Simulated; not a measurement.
# B_Al in Al₂O₃: formation energy and charge states

B on an Al site (B_Al) in Al₂O₃ (R3̄c), in a supercell of 80 atoms. The total energies were computed with PBEsol. Formation energies are given with chemical potentials of the pure elements. For Al that is the Al-rich limit. Other conditions shift all charge states alike, by an amount that depends on the compounds of B too. Each straight piece belongs to one charge state, whose charge is the slope; dots mark the transition levels.

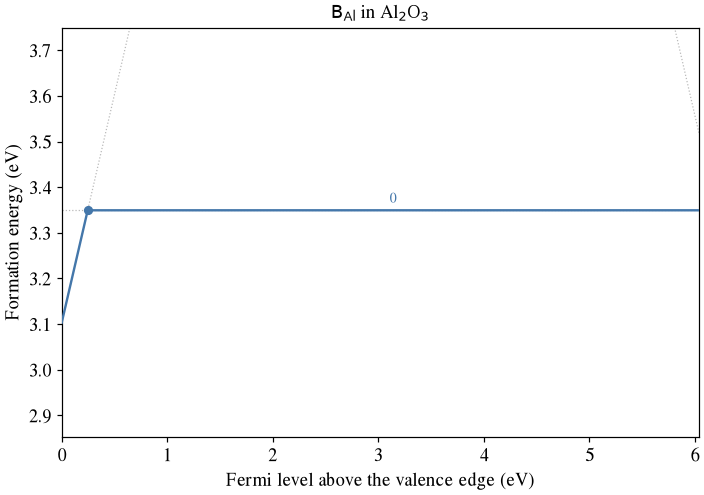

## Exercises

1. Which charge state is the lowest with the Fermi level 4.8 eV above the valence edge, and what does the defect cost there?
2. Where is the level ε(+1/0)?
3. Does it act as a donor or an acceptor when the Fermi level is in the middle of the gap?

## Answers

1. 0, at 3.35 eV.
2. 0.25 eV above the valence edge, which is 5.79 eV below the conduction edge.
3. Neither: it is neutral there.

Charge states from +1 to −1 were run. Charged states carry corrections for the periodic images and the potential's zero, of up to 0.36 eV. The gap of 6.04 eV is that of PBEsol, which is as a rule too small; with a hybrid functional levels can move by an eV or more too. B is taken from the pure element. If one of its compounds is more stable under these conditions, the defect costs more, by the same amount in every charge state.

Measured cost of this study's runs, whether or not they are used above, all on 4 threads of Arm Neoverse V1, shared host:

| run | level | formula | atoms | charge | k-mesh | cutoff | runs | wall time |
| --- | --- | --- | --- | --- | --- | --- | --- | --- |
| relaxation of atoms | PBEsol, spin-polarised | Al31BO48 | 80 | -1 | 1×1×1 | 420 eV | 1 | 2.8 min |
| relaxation of atoms | PBEsol | Al31BO48 | 80 | 0 | 1×1×1 | 420 eV | 1 | 69 s |
| relaxation of atoms | PBEsol, spin-polarised | Al31BO48 | 80 | +1 | 1×1×1 | 420 eV | 1 | 4.3 min |
| relaxation of atoms and bands | PBEsol | Al2O3 | 10 | 0 | 2×2×2 | 420 eV | 1 | 2.7 s |
| SCF and fields at the nuclei, from a saved state | PBEsol, spin-polarised | Al31BO48 | 80 | -1 | 2×2×2 | 420 eV | 1 | 2.8 min |
| SCF, from a saved state | PBEsol | Al31BO48 | 80 | 0 | 2×2×2 | 420 eV | 3 | 56 to 68 s each |
| SCF and fields at the nuclei, from a saved state | PBEsol, spin-polarised | Al31BO48 | 80 | +1 | 2×2×2 | 420 eV | 1 | 2.7 min |
| SCF and bands | PBEsol | Al2O3 | 10 | 0 | 4×4×4 | 420 eV | 1 | 2.8 s |
| place-levels (post-processing) | PBEsol | Al31BO48 | 80 | 0 | – | – | 1 | 0.37 s |

Each time is that of one step. Some steps read the files of earlier runs, which need not all be listed here.
